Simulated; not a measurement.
# PdS₂ and PdTe₂ side by side

PdS₂ and PdTe₂ in single layers of one structure, both calculated with the PBE functional. They differ in one element alone, S and Te, which stand in one column of the periodic table. Each panel has its zero at its own valence-band top.

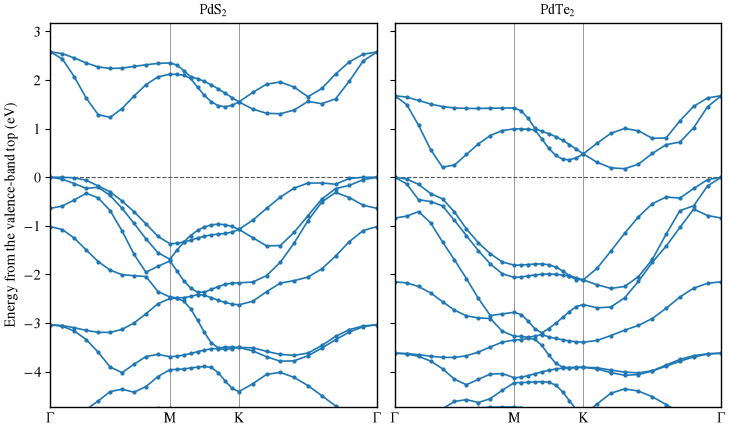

| compound | a (Å) | gap on the path (eV) | kind | valence top | conduction bottom |
| --- | --- | --- | --- | --- | --- |
| PdS₂ | 3.51 | 1.23 | indirect | Γ | between Γ and M (about 50 % of the way from Γ) |
| PdTe₂ | 3.97 | 0.18 | indirect | Γ | between K and Γ (about 30 % of the way from K) |

From PdS₂ to PdTe₂ the gap falls, from 1.23 to 0.18 eV. Both gaps are indirect on this path. Spin–orbit coupling is left out, which matters most for the heaviest of them.

What the underlying runs cost (SCF and bands, PBE, 3 atoms, k-mesh 6×6×1, cutoff 420 eV), all on 4 threads of Arm Neoverse V1, shared host:

| formula | wall time |
| --- | --- |
| PdS2 | 2.1 s |
| Te2Pd | 5.6 s |
